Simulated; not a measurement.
# Mn3BN: what a guessed cell relaxes into

Aim: relax a trial structure of Mn3BN and see where it ends.

Method: DFT PBE, scalar-relativistic, plane waves, PAW.

## (1) The starting structure

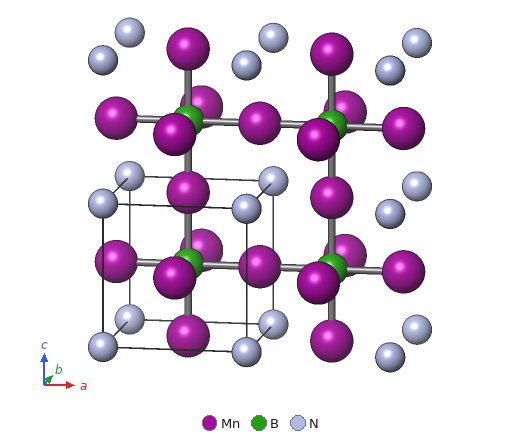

The starting structure, seen slightly off an axis (manganese purple, boron green, nitrogen light blue). 2×1×2 cells are drawn. Atoms on the faces are drawn again on the opposite ones.

Structure file:

```
CELL_PARAMETERS angstrom
3.92030 0.00000 0.00000
0.00000 3.92030 0.00000
0.00000 0.00000 3.92030
ATOMIC_POSITIONS crystal
Mn 0.00000 0.50000 0.50000
Mn 0.50000 0.50000 0.00000
Mn 0.50000 0.00000 0.50000
B 0.50000 0.50000 0.50000
N 0.00000 0.00000 0.00000
```

The cell is invented: species swapped into a database cell of Rb3AuO (Pm-3m, No. 221), with Mn on the Rb sites, N on the Au sites and B on the O sites. Its size is a rough estimate.

## (2) The guess as it stands, on a coarse mesh

input.yaml reads:

```yaml
crystal:
  lattice:
    - [3.92029555, 0.0, 0.0]
    - [0.0, 3.92029555, 0.0]
    - [0.0, 0.0, 3.92029555]
  atoms:
    - { symbol: Mn, position: [0.0, 0.5, 0.5], spin: 4.0 }
    - { symbol: Mn, position: [0.5, 0.5, 0.0], spin: 4.0 }
    - { symbol: Mn, position: [0.5, 0.0, 0.5], spin: 4.0 }
    - { symbol: B, position: [0.5, 0.5, 0.5] }
    - { symbol: "N", position: [0.0, 0.0, 0.0] }
basis:
  ecutwfc: 420
kpoints:
  mp_grid: { grid: [4, 4, 4] }
hamiltonian:
  xc: pbe
scf:
  occupations: { method: gaussian, width: 0.1 }
  lower_state_search: "off"
output:
  forces: true
  stress: true
  eigenvalues: true
  populations: true
magnetization:
  spin_polarized: true
```

On the command line:

```
$ dft run input.yaml --threads 1 --pin off --max-ram 2048MiB --backend cpu --events-out ev --progress --plain --runs-dir out
```

The program printed, shortened:

```text
[...]
SCF converged after 12 iterations
Magnetization: 10.4603 μB (31.7301 up, 21.2699 down)
Absolute magnetization: 10.9071 μB (∫|ρ↑−ρ↓|, with the PAW one-centre terms)
Spin contamination: 0.1893 ħ² per cell (⟨S²⟩ above its minimum at these occupations)
Per-site moments (μB) at R_I (Å): [(2.9019736941641443, 0.8085609571875001), (2.9019736941641443, 0.8085609571875001), (2.9019736941641447, 0.8085609571875001), (-0.18012483167061963, 0.8085609571875001), (0.1323183378537459, 1.143477871659934)]
Free energy (F): -12231.611847 eV
[...]
E sigma→0 (E₀):  -12231.600729 eV
Entropy (-TS):   -0.022236 eV (-4.447 meV/atom)
Fermi energy:    12.652086 eV
[...]
--- Forces (eV/Å), atoms counted from 1 ---
  atom   1  Mn     0.00000000    -0.00000000    -0.00000000
  atom   2  Mn     0.00000000    -0.00000000     0.00000000
  atom   3  Mn     0.00000000    -0.00000000    -0.00000000
  atom   4  B      0.00000000    -0.00000000     0.00000000
  atom   5  N     -0.00000000    -0.00000000    -0.00000000
[...]
--- Stress (GPa, compression-positive) ---
        4.630803       0.000000       0.000000
        0.000000       4.630803       0.000000
        0.000000       0.000000       4.630803
  P = ⅓ Tr σ = 4.6308 GPa (46.308 kbar)
--- Band table (eV; the first three rows and the last of 20) ---
[...]
--- Löwdin populations: 5 sites ---
  site symbol       q [e]    m [muB]
     0     Mn     14.2065     3.5414
     1     Mn     14.2065     3.5414
     2     Mn     14.2065     3.5414
     3      B      4.1121    -0.3468
     4      N      5.9305     0.1320
  spilling = 0.006379 (of n_electrons = 53.000000)
```

It took 5.4 s on 1 thread of Arm Neoverse V1, shared host; peak memory 0.32 GiB.

Per atom:

| atom | moment in the atom's sphere (μB) | Löwdin electrons |
| --- | --- | --- |
| Mn1 | 2.90 | 14.21 |
| Mn2 | 2.90 | 14.21 |
| Mn3 | 2.90 | 14.21 |
| B4 | -0.18 | 4.11 |
| N5 | 0.13 | 5.93 |

The Löwdin counts miss 0.34 of the 53 electrons, which the atomic orbitals do not span, so they are no charges.

From the probe: pressure 4.6 GPa, largest force 0.00 eV/Å, gap on this mesh none (metal). A cheap, loose relaxation comes first.

## (3) Rough relaxation on the coarse mesh

input.yaml: that of step 2 with these lines changed.

```diff
@@ -27 +27,6 @@
   spin_polarized: true
+relax:
+  adjacent_minimum: "off"
+  f_tol: 0.04
+  max_steps: 70
+  cell: { stress_tol: 0.4 }
```

On the command line:

```
$ dft run input.yaml --threads 1 --pin off --max-ram 2048MiB --backend cpu --events-out ev --progress --plain --runs-dir out
```

The program printed:

```text
Warning: RAYON_NUM_THREADS=1 ignored (pool sized by the plan → 1); use --threads N
Engine: dft, aarch64-unknown-linux-gnu
Pseudopotentials: kind: paw
Pseudopotential: Mn, paw, valence charge 15, recommended cutoff 420 eV (normal), Mn.paw
Pseudopotential: B, paw, valence charge 3, recommended cutoff 420 eV (normal), B.paw
Pseudopotential: N, paw, valence charge 5, recommended cutoff 420 eV (normal), N.paw
Functional definition: PBE
  parameter kappa = 0.804
  parameter beta = 0.06672455060314922
  exchange = pbe_x(kappa = kappa, mu = beta*pi^2/3)
  correlation = pbe_c(beta = beta)
Crystal: 5 atoms, lattice volume = 60.250 Å³
Basis set: ecut = 420 eV, 1189 PW (Γ), exchange–correlation on 54×54×54 points (8 copies of the dense FFT grid, shifted against one another)
Bands: 39, of which v1, the nominal top of the filled ones, is band 27 counted from 1 (26 counted from 0)
Symmetry: 48 space group operations
Space group: Pm-3m (ITA 221), of the structure as read, at distance tolerance 3.9e-5 Å
Magnetic group: BNS 221.92 (UNI 1594), of the structure as read, at distance tolerance 3.9e-5 Å
k-points: 10 of 64
Non-local potential: Mn, projectors of the file, l = 0: 3, l = 1: 2, l = 2: 3, l = 3: 1
Non-local potential: B, projectors of the file, l = 0: 2, l = 1: 2, l = 2: 1
Non-local potential: N, projectors of the file, l = 0: 2, l = 1: 2, l = 2: 1
PAW form: soft (Blöchl's): semilocal exchange-correlation on the pseudo side does not see the compensation charge
PAW one-centre angular grid: Mn, 590 points (default); XC on 64 Gauss nodes
PAW one-centre angular grid: B, 110 points (default); XC on 64 Gauss nodes
PAW one-centre angular grid: N, 110 points (default); XC on 64 Gauss nodes
Initial density: superposition of atomic densities (chi_scale 0.1, normalization cell, long waves kept (reshape's long-wave potential 0.02 eV rms))
Starting moments: Σ|m| = 12 μB on 3 of 5 sites
Initial wavefunctions: pseudopotential atomic-orbital guess
Functional: x = pbe(κ = 0.804, μ = 0.2195149727645171), c = pbe(β = 0.06672455060314922)
SCF iter   1: F=—  HF=-12241.980909 eV  |F-HF|=—  |Δ(HF+E_count)|=         —  Δρ=1.33e-1 (↑1.11e-1 ↓1.33e-1)  dr2=7.04e1  dr2_m=6.37e-1  M=9.968 μB ∫|m|=10.396 μB  β_m=0.30  ethr=3.10e-3  ⟨swp⟩=6.0  Hψ=2801  notcnv=0
preconditioner: auto → Kerker (q_TF=auto, 2.671 Å⁻¹)  [metal: Δε(μ)=0.072 eV  Ē_g=8.076 eV  σ=0.100 eV  W_gap=0.38  n_scr=18 (ndim 8)  ℏωp=25.8 eV  f_vac=0.000  D(μ)=1.86/eV (n_scr^D=18)]
spin=Collinear: Kerker preconditioning applied to the charge; magnetization (m = ρ↑ − ρ↓) channel mixes plain (no charge-response kernel on spin).
SCF iter   2: F=—  HF=-12233.719177 eV  |F-HF|=—  |Δ(HF+E_count)|=    8.26e0  Δρ=5.35e-2 (↑5.35e-2 ↓5.00e-2)  dr2=9.72e0  dr2_m=5.84e-1  M=10.117 μB ∫|m|=10.818 μB  β_m=0.30  ethr=3.10e-3  ⟨swp⟩=3.5  Hψ=1609  notcnv=0  defer=53
Mixer restart at iter 2: flushing history
spin-set hold released at iteration 2 (the charge has settled, or the pull on large starting moments outlasts its swing): the magnetisation degrees of freedom join the quasi-Newton model from the next iteration; the mixer history was flushed
SCF iter   3: F=—  HF=-12232.564508 eV  |F-HF|=—  |Δ(HF+E_count)|=    1.15e0  Δρ=3.41e-2 (↑2.86e-2 ↓3.41e-2)  dr2=3.70e0  dr2_m=1.96e-1  M=10.383 μB ∫|m|=10.928 μB  β_m=0.50  ethr=3.10e-3  ⟨swp⟩=2.2  Hψ=1178  notcnv=0  defer=52
SCF iter   4: F=—  HF=-12231.837930 eV  |F-HF|=—  |Δ(HF+E_count)|=   7.27e-1  Δρ=2.48e-2 (↑1.27e-2 ↓2.48e-2)  dr2=1.62e0  dr2_m=4.66e-2  M=10.194 μB ∫|m|=10.742 μB  β_m=0.49  ethr=3.10e-3  ⟨swp⟩=2.5  Hψ=1263  notcnv=0  defer=51
SCF iter   5: F=—  HF=-12231.653538 eV  |F-HF|=—  |Δ(HF+E_count)|=   1.84e-1  Δρ=1.26e-2 (↑1.26e-2 ↓7.16e-3)  dr2=1.95e-1  dr2_m=1.50e-2  M=10.441 μB ∫|m|=10.894 μB  β_m=0.50  ethr=3.06e-3  ⟨swp⟩=2.1  Hψ=1093  notcnv=0  defer=48
SCF iter   6: F=—  HF=-12231.609857 eV  |F-HF|=—  |Δ(HF+E_count)|=   4.37e-2  Δρ=4.09e-3 (↑4.09e-3 ↓4.02e-3)  dr2=2.09e-2  dr2_m=3.67e-3  M=10.376 μB ∫|m|=10.839 μB  β_m=0.72  ethr=3.67e-4  ⟨swp⟩=2.3  Hψ=1278  notcnv=0  defer=47
SCF iter   7: F=—  HF=-12231.610980 eV  |F-HF|=—  |Δ(HF+E_count)|=   1.12e-3  Δρ=1.60e-3 (↑1.60e-3 ↓1.35e-3)  dr2=1.51e-3  dr2_m=7.87e-4  M=10.424 μB ∫|m|=10.875 μB  β_m=0.86  ethr=3.94e-5  ⟨swp⟩=2.3  Hψ=1227  notcnv=0  defer=46
SCF iter   8: F=—  HF=-12231.611831 eV  |F-HF|=—  |Δ(HF+E_count)|=   8.51e-4  Δρ=7.57e-4 (↑7.57e-4 ↓4.88e-4)  dr2=4.91e-4  dr2_m=1.50e-4  M=10.455 μB ∫|m|=10.901 μB  β_m=0.93  ethr=2.85e-6  ⟨swp⟩=2.0  Hψ=926  notcnv=0  defer=46
SCF iter   9: F=—  HF=-12231.611881 eV  |F-HF|=—  |Δ(HF+E_count)|=   4.93e-5  Δρ=1.62e-4 (↑1.62e-4 ↓1.20e-4)  dr2=1.05e-5  dr2_m=8.24e-6  M=10.457 μB ∫|m|=10.904 μB  β_m=0.96  ethr=9.27e-7  ⟨swp⟩=1.5  Hψ=816  notcnv=0  defer=46
SCF iter  10: F=—  HF=-12231.611847 eV  |F-HF|=—  |Δ(HF+E_count)|=   3.41e-5  Δρ=7.56e-5 (↑7.56e-5 ↓4.64e-5)  dr2=6.48e-6  dr2_m=1.01e-6  M=10.460 μB ∫|m|=10.907 μB  β_m=0.98  ethr=1.98e-8  ⟨swp⟩=2.2  Hψ=1247  notcnv=0  defer=46
SCF iter  11: F=—  HF=-12231.611847 eV  |F-HF|=—  |Δ(HF+E_count)|=   3.26e-7  Δρ=2.02e-5 (↑2.02e-5 ↓8.87e-6)  dr2=6.18e-7  dr2_m=3.94e-8  M=10.461 μB ∫|m|=10.907 μB  β_m=0.99  ethr=1.22e-8  ⟨swp⟩=2.0  Hψ=957  notcnv=0  defer=46
SCF iter  12: F=-12231.611847 eV  HF=-12231.611847 eV  |F-HF|=1.84e-8  |Δ(HF+E_count)|=   4.76e-9  Δρ=6.74e-6 (↑6.74e-6 ↓4.70e-6)  dr2=3.38e-8  dr2_m=1.19e-8  M=10.460 μB ∫|m|=10.907 μB  ethr=1.89e-10  ⟨swp⟩=10.1  Hψ=3229  notcnv=0
SCF 1 converged in 12 iterations: F = -12231.611847 eV  dr2 = 3.38e-8
relax step   1: F+E_penalty+E_count = -12231.61184693 eV  Δ(F+E_penalty+E_count) = +0.000e0 eV  max|allowed force component| = 6.378e-29 eV/Å  Δτ_max = 0.0000 Å  P = +4.631 GPa  Ω = 60.250 Å³  (12 SCF iters, dr2 threshold 1.00e-7 eV, accepted)
[... 17 lines left out ...]
relax step   2: F+E_penalty+E_count = -12231.63722571 eV  Δ(F+E_penalty+E_count) = -2.538e-2 eV  max|allowed force component| = 2.748e-30 eV/Å  Δτ_max = 0.0000 Å  P = +2.567 GPa  Ω = 61.469 Å³  energy of the carried Pulay correction = -1.842e-3 eV  (8 SCF iters, dr2 threshold 5.00e-7 eV, accepted)
[... 14 lines left out ...]
relax step   3: F+E_penalty+E_count = -12231.64712712 eV  Δ(F+E_penalty+E_count) = -9.901e-3 eV  max|allowed force component| = 1.511e-29 eV/Å  Δτ_max = 0.0000 Å  P = -0.146 GPa  Ω = 63.057 Å³  energy of the carried Pulay correction = -4.185e-3 eV  (8 SCF iters, dr2 threshold 5.00e-7 eV, accepted)
[... 11 lines left out ...]
relax step   4: F+E_penalty+E_count = -12231.65211804 eV  Δ(F+E_penalty+E_count) = -4.991e-3 eV  max|allowed force component| = 1.893e-29 eV/Å  Δτ_max = 0.0000 Å  P = -0.054 GPa  Ω = 63.057 Å³  stress off target by 5.45e-2 GPa  SCF on the basis re-selected at this cell (its energy is not comparable with the rows above)  (6 SCF iters)
basis re-selected at this cell: Δ(F+E_penalty+E_count) = -4.991e-3 eV, ΔP = +0.092 GPa vs the last step (what re-selecting the basis moved, of the pressure what is left beyond the Pulay correction that the steps carried, after the strain that the cell walked since its last selection, with what the two solves' SCF thresholds leave and, on support functions, any second-order correction that the steps lacked; it is no measure of the basis error at this ecutwfc). This SCF's stress stands 5.45e-2 GPa from its target on what of the cell is left free (relax.cell.stress_tol is 4.00e-1 GPa) and its largest allowed force component is 1.89e-29 eV/Å (relax.f_tol is 4.00e-2 eV/Å): within both
SCF converged after 6 iterations
Magnetization: 10.8339 μB (31.9170 up, 21.0830 down)
Absolute magnetization: 11.3211 μB (∫|ρ↑−ρ↓|, with the PAW one-centre terms)
Spin contamination: 0.2100 ħ² per cell (⟨S²⟩ above its minimum at these occupations)
Per-site moments (μB) at R_I (Å): [(3.0286709421123232, 0.8209292748277456), (3.0286709421123255, 0.8209292748277456), (3.028670942112322, 0.8209292748277456), (-0.19671712573604275, 0.8209292748277456), (0.14878975412061357, 1.1609693142105075)]
Free energy (F): -12231.652118 eV
Harris-Foulkes:  -12231.652118 eV  (|F-HF|=1.26e-10)
Internal energy: -12231.633385 eV  (E = F + TS)
E sigma→0 (E₀):  -12231.642752 eV
Entropy (-TS):   -0.018733 eV (-3.747 meV/atom)
Fermi energy:    11.956290 eV
--- Per-component energies (eV) ---
  E_band       = -810.448236
  E_kinetic    = 1077.528673
  E_local      = -6669.878729  (includes V_loc(G=0)·N_el)
  E_nonlocal   = 801.103362
  E_hartree    = 2727.514054
  E_xc         = -427.014856
  E_vxc        = -542.493193  (∫ρ·V_xc dr)
  E_paw        = -4115.008039  (= ΣΔE_a)
  E_vpaw       = -931.737755  (= ΣTr[D̂ρ^β])
  E_aug_tail   = 0.000048  (compensation charges beyond the density's cutoff)
  E_ewald      = -5625.877898
  E_smearing   = -0.018733  (= −TS)
  E_closure    = -0.000000  (closes the sum)
  Σ components = -12231.652118   (vs F -12231.652118, Δ=0.00e0)
--- Forces (eV/Å), atoms counted from 1 ---
  atom   1  Mn     0.00000000     0.00000000     0.00000000
  atom   2  Mn    -0.00000000     0.00000000    -0.00000000
  atom   3  Mn    -0.00000000     0.00000000     0.00000000
  atom   4  B      0.00000000    -0.00000000     0.00000000
  atom   5  N     -0.00000000     0.00000000     0.00000000
  max |Σ_I F_I| component: 4.21e-29 eV/Å
--- Stress (GPa, compression-positive) ---
       -0.054458      -0.000000      -0.000000
       -0.000000      -0.054458       0.000000
       -0.000000       0.000000      -0.054458
  P = ⅓ Tr σ = -0.0545 GPa (-0.545 kbar)
--- Band table (eV; the first three rows and the last of 20) ---
  k-point 0 ↑: bands = ["-69.0203", "-68.9889", "-68.9889", "-37.8476", "-37.8476", "-37.8476", "-37.7979", "-37.7979", "-37.7979", "-37.6384", "-37.6384", "-37.6384", "-1.4571", "2.3666", "8.1814", "8.1814", "8.1814", "8.4521", "8.4521", "9.0958", "9.2389", "9.2389", "9.2389", "10.0662", "10.0662", "10.0662", "10.3153", "10.3153", "10.8957", "11.1934", "11.1934", "11.1934", "12.1967", "12.1967", "12.1967", "17.7529", "17.7529", "19.9151", "22.7542"]
[... 3 lines left out ...]
--- Relaxed structure (3 steps of the walk, 3 accepted, 1 SCFs on fresh bases) ---
  F+E_penalty+E_count = -12231.65211804 eV   max|allowed force component| = 1.893e-29 eV/Å   (the final SCF, on the basis selected at the relaxed cell)
  cell:  # Å, volume = 63.0573 Å³
    - [3.980263150679978, -2.6080301330243816e-34, -3.851859888774472e-34]
    - [-1.3240768367662244e-34, 3.980263150679978, 0.0]
    - [-3.851859888774472e-34, 0.0, 3.980263150679978]
  atoms:
    - { symbol: Mn, position: [1.862382449992242e-47, 0.5, 0.5] }
    - { symbol: Mn, position: [0.5, 0.5, -5.117412704731657e-37] }
    - { symbol: Mn, position: [0.5, 3.5821888934618882e-37, 0.5] }
    - { symbol: B, position: [0.5, 0.5, 0.5] }
    - { symbol: N, position: [3.3138329361446543e-46, -1.5352238111432326e-37, 2.046965081913158e-36] }
--- Löwdin populations: 5 sites ---
  site symbol       q [e]    m [muB]
     0     Mn     14.1822     3.6673
     1     Mn     14.1822     3.6673
     2     Mn     14.1822     3.6673
     3      B      4.1624    -0.3712
     4      N      5.9455     0.1507
  spilling = 0.006520 (of n_electrons = 53.000000)
```

Run time: 16 s. Hardware: 1 thread of Arm Neoverse V1, shared host; peak memory 0.34 GiB.

Step by step:

```
step  energy from step 1 (eV/cell)  largest force component (eV/Å)  pressure (GPa)  volume (Å³)
   1                        0.0000                          0.0000            4.63        60.25
   2                       -0.0254                          0.0000            2.57        61.47
   3                       -0.0353                          0.0000           -0.15        63.06
   4                       -0.0403                          0.0000           -0.05        63.06
```

Step 1 is the start. Step 4 repeats the geometry before it on a plane-wave basis chosen anew for that cell, so its energy need not be comparable with the rows above.

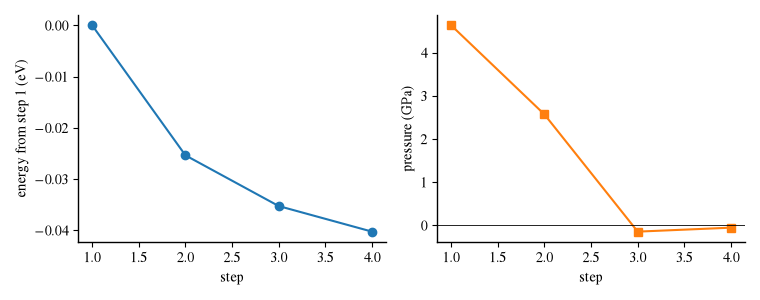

Energy and pressure along the relaxation.

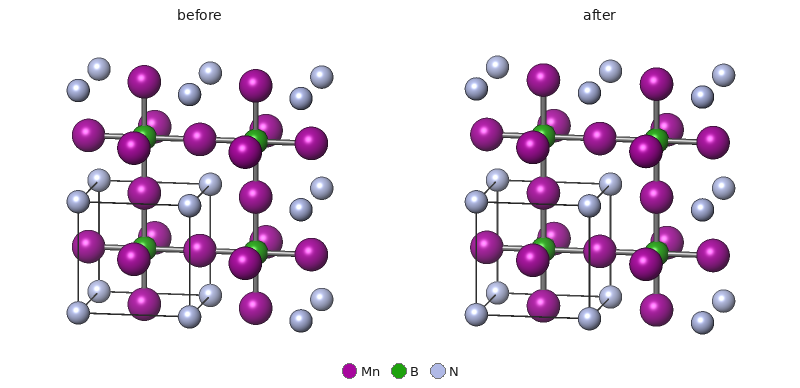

The structure before (left) and after (right) the relaxation, drawn at the same scale. The change is too small to see at this scale.

|  | before | after | change |
| --- | --- | --- | --- |
| a (Å) | 3.920 | 3.980 | +1.5 % |
| b (Å) | 3.920 | 3.980 | +1.5 % |
| c (Å) | 3.920 | 3.980 | +1.5 % |
| volume (Å³/atom) | 12.05 | 12.61 | +4.7 % |
| shortest distance (Å) | 1.960 | 1.990 | +1.5 % |
| space group (0.01 Å) | Pm-3m | Pm-3m | same |

Forces and stress were held to the start's 48 operations: a distortion of lower symmetry was not tested.

Per atom:

```
atom  moment in the atom's sphere (μB)  Löwdin electrons
 Mn1                              3.03             14.18
 Mn2                              3.03             14.18
 Mn3                              3.03             14.18
  B4                             -0.20              4.16
  N5                              0.15              5.95
```

The Löwdin counts miss 0.35 of the 53 electrons, which the atomic orbitals do not span, so they are no charges.

## (4) Final relaxation

The end of the coarse run is made exact in the group found at a tolerance of 0.06 Å and reduced to its primitive cell.

input.yaml reads:

```yaml
crystal:
  lattice:
    - [3.9802631507, 0.0, 0.0]
    - [0.0, 3.9802631507, 0.0]
    - [0.0, 0.0, 3.9802631507]
  atoms:
    - { symbol: Mn, position: [0.0, 0.5, 0.5], spin: 3.33 }
    - { symbol: Mn, position: [0.5, 0.5, 0.0], spin: 3.33 }
    - { symbol: Mn, position: [0.5, 0.0, 0.5], spin: 3.33 }
    - { symbol: B, position: [0.5, 0.5, 0.5], spin: -0.22 }
    - { symbol: "N", position: [0.0, 0.0, 0.0], spin: 0.16 }
basis:
  ecutwfc: 420
kpoints:
  mp_grid: { grid: [10, 10, 10] }
hamiltonian:
  xc: pbe
scf:
  occupations: { method: gaussian, width: 0.1 }
output:
  forces: true
  stress: true
  eigenvalues: true
  populations: true
magnetization:
  spin_polarized: true
relax:
  adjacent_minimum: "off"
  f_tol: 0.01
  max_steps: 80
  cell: { stress_tol: 0.05 }
```

On the command line:

```
$ dft run input.yaml --threads 1 --pin off --max-ram 2048MiB --backend cpu --events-out ev --progress --plain --runs-dir out
```

The program printed, shortened:

```text
Warning: RAYON_NUM_THREADS=1 ignored (pool sized by the plan → 1); use --threads N
[...]
[... 5 set-up lines as earlier in the session ...]
[...]
Crystal: 5 atoms, lattice volume = 63.057 Å³
Basis set: ecut = 420 eV, 1237 PW (Γ), exchange–correlation on 54×54×54 points (8 copies of the dense FFT grid, shifted against one another)
Bands: 39, of which v1, the nominal top of the filled ones, is band 27 counted from 1 (26 counted from 0)
[... 1 set-up line as earlier in the session ...]
Space group: Pm-3m (ITA 221), of the structure as read, at distance tolerance 4.0e-5 Å
Magnetic group: BNS 221.92 (UNI 1594), of the structure as read, at distance tolerance 4.0e-5 Å
[...]
--- Relaxed structure (2 steps of the walk, 2 accepted, 1 SCFs on fresh bases) ---
  F+E_penalty+E_count = -12231.65870571 eV   max|allowed force component| = 4.591e-29 eV/Å   (the final SCF, on the basis selected at the relaxed cell)
  cell:  # Å, volume = 63.0830 Å³
    - [3.980804142571381, -6.018531076210112e-36, -4.012354050806741e-36]
    - [-4.012354050806741e-36, 3.980804142571381, 1.0030885127016853e-36]
    - [0.0, 1.0030885127016853e-36, 3.980804142571381]
  atoms:
    - { symbol: Mn, position: [9.844360421375142e-39, 0.5, 0.5] }
    - { symbol: Mn, position: [0.5, 0.5, -6.300390669680238e-39] }
    - { symbol: Mn, position: [0.5, -1.1813232505652743e-39, 0.5] }
    - { symbol: B, position: [0.5, 0.5, 0.5] }
    - { symbol: N, position: [-1.4175879006780416e-37, 8.663037170810253e-39, -1.2207006922505357e-38] }
--- Löwdin populations: 5 sites ---
  site symbol       q [e]    m [muB]
     0     Mn     14.1767     3.6750
     1     Mn     14.1767     3.6750
     2     Mn     14.1767     3.6750
     3      B      4.1689    -0.3946
     4      N      5.9491     0.1505
  spilling = 0.006640 (of n_electrons = 53.000000)
```

Run time: 68 s. Hardware: 1 thread of Arm Neoverse V1, shared host; peak memory 0.49 GiB.

The steps of the relaxation:

```csv
step,E - E(step 1) (eV/cell),largest force component (eV/Å),pressure (GPa),volume (Å³)
1,0.0000,0.0000,0.08,63.06
2,0.0000,0.0000,0.03,63.08
3,0.0000,0.0000,0.03,63.08
```

Step 1 is the start. Step 3 repeats the geometry before it on a plane-wave basis chosen anew for that cell, so its energy need not be comparable with the rows above.

|  | before | after | change |
| --- | --- | --- | --- |
| a (Å) | 3.980 | 3.981 | 0.0 % |
| b (Å) | 3.980 | 3.981 | 0.0 % |
| c (Å) | 3.980 | 3.981 | 0.0 % |
| volume (Å³/atom) | 12.61 | 12.62 | 0.0 % |
| shortest distance (Å) | 1.990 | 1.990 | 0.0 % |
| space group (0.01 Å) | Pm-3m | Pm-3m | same |

Forces and stress were held to the start's 48 operations: a distortion of lower symmetry was not tested.

Site by site:

| atom | moment in the atom's sphere (μB) | Löwdin electrons |
| --- | --- | --- |
| Mn1 | 3.03 | 14.18 |
| Mn2 | 3.03 | 14.18 |
| Mn3 | 3.03 | 14.18 |
| B4 | -0.21 | 4.17 |
| N5 | 0.15 | 5.95 |

The Löwdin counts miss 0.35 of the 53 electrons, which the atomic orbitals do not span, so they are no charges.

## (5) Outcome

```
                                                              quantity                                                                      value
                                symmetry at the end (tolerance 0.05 Å)                                                space group Pm-3m (No. 221)
                                                     conventional cell  a = 3.981 Å, b = 3.981 Å, c = 3.981 Å, α = 90.00°, β = 90.00°, γ = 90.00°
                                                                volume                                                              12.62 Å³/atom
energy over the elements (uncorrected; H, N, O, F and Cl as molecules)                                                              +0.97 eV/atom
                                                       gap on the mesh                                                               none (metal)
                                                          total moment                                                              10.84 μB/cell
```

What this shows: The space group Pm-3m (No. 221) is kept, and the volume per atom grows by 4.7 % from the first guess. With a positive formation energy it can't be a ground state. No finished test with a distortion of lower symmetry is shown, so the end may be a saddle point. Other magnetic orders were not searched.
